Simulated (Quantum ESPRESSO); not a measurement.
# How phonons limit the conductivity of W

W in the cubic space group Im3̄m, with a = 3.131 Å. Computed with LDA in Quantum ESPRESSO: phonons by linear response on 4 × 4 × 4 wavevectors and couplings interpolated to a 48 × 48 × 48 mesh.

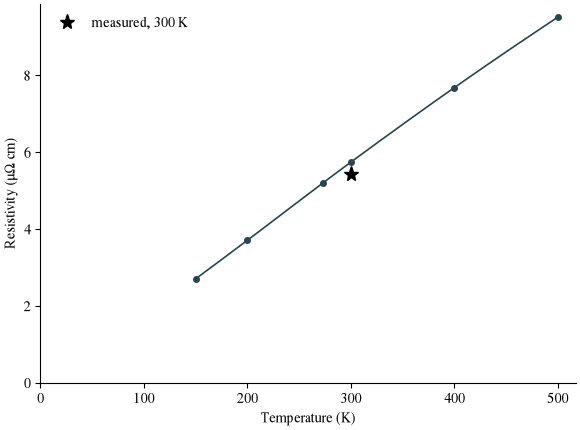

At 300 K scattering by phonons gives 5.74 μΩ cm. The measured resistivity of W is 5.44 μΩ cm, so the calculation is 6 % too high. Above room temperature the resistivity rises as T to the power 0.99, in proportion to T, as the number of phonons does. Impurities, defects and surfaces, which add to the resistivity of a real sample, are left out.

Spin–orbit coupling is left out; with W in the crystal it can change these values noticeably.

Wall times in the study that this comes from, which may hold more runs than are used here (LDA, W, 1 atom, cutoff 952.4 eV), all on 8 MPI ranks of Arm Neoverse V2, shared host:

| program | run | k-mesh | q-mesh | fine q-mesh | dense mesh | wall time |
| --- | --- | --- | --- | --- | --- | --- |
| Quantum ESPRESSO's pw.x | SCF | 12×12×12 | – | – | – | 2.3 s |
| Quantum ESPRESSO's ph.x | phonons by linear response | 12×12×12 | 4×4×4 | – | – | 6.4 min |
| Quantum ESPRESSO's epw.x | resistivity from the Boltzmann equation | 8×8×8 | 4×4×4 | 24×24×24 | 48×48×48 | 21 min |

Each time is that of one step. Some steps read the files of earlier runs, which need not all be listed here.

[This study's Quantum ESPRESSO runs used version 7.5.]
